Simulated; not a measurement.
# Lattice vibrations of BaSn₅ along high-symmetry lines

BaSn₅ (space group P6/mmm, No. 191); a = 5.356 Å and c = 7.028 Å. The phonons were computed with PBEsol from force constants that density-functional perturbation theory gave on 3 × 3 × 2 wavevectors (a plane-wave cutoff of 420 eV and 9 × 9 × 6 k-points), at the computed lattice constants. Dots mark the points of the path between which the lines are smooth curves.

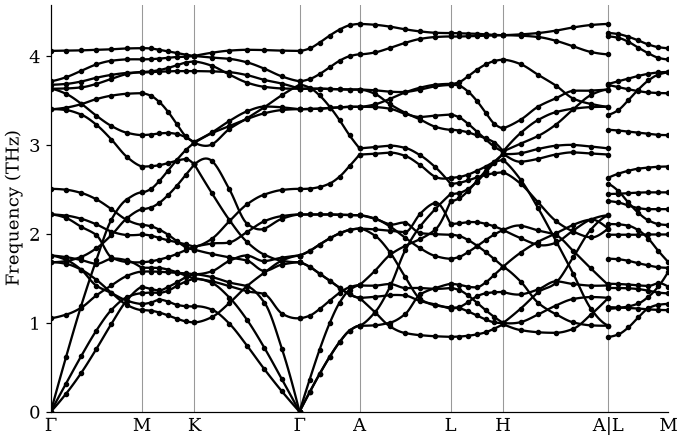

## Exercises

1. Which of the acoustic branches coincide along a line from Γ?
2. How many atoms does the primitive cell hold, judging by the number of branches?
3. What is the highest frequency on the path, in THz and in cm⁻¹?

## Answers

1. Along Γ–A, for example, the two lowest branches coincide: they are the transverse acoustic pair, which reaches 0.97 THz at A.
2. Six: there are 18 branches, three for each atom.
3. 4.36 THz, which is 146 cm⁻¹.

Run time: 83 s on 1 × NVIDIA GB200 with 16 threads of Arm Neoverse V2, shared host (DFPT phonons and electron-phonon coupling, PBEsol, BaSn5, 6 atoms, k-mesh 9×9×6, cutoff 420 eV, q-mesh 3×3×2, dense mesh 12×12×8).
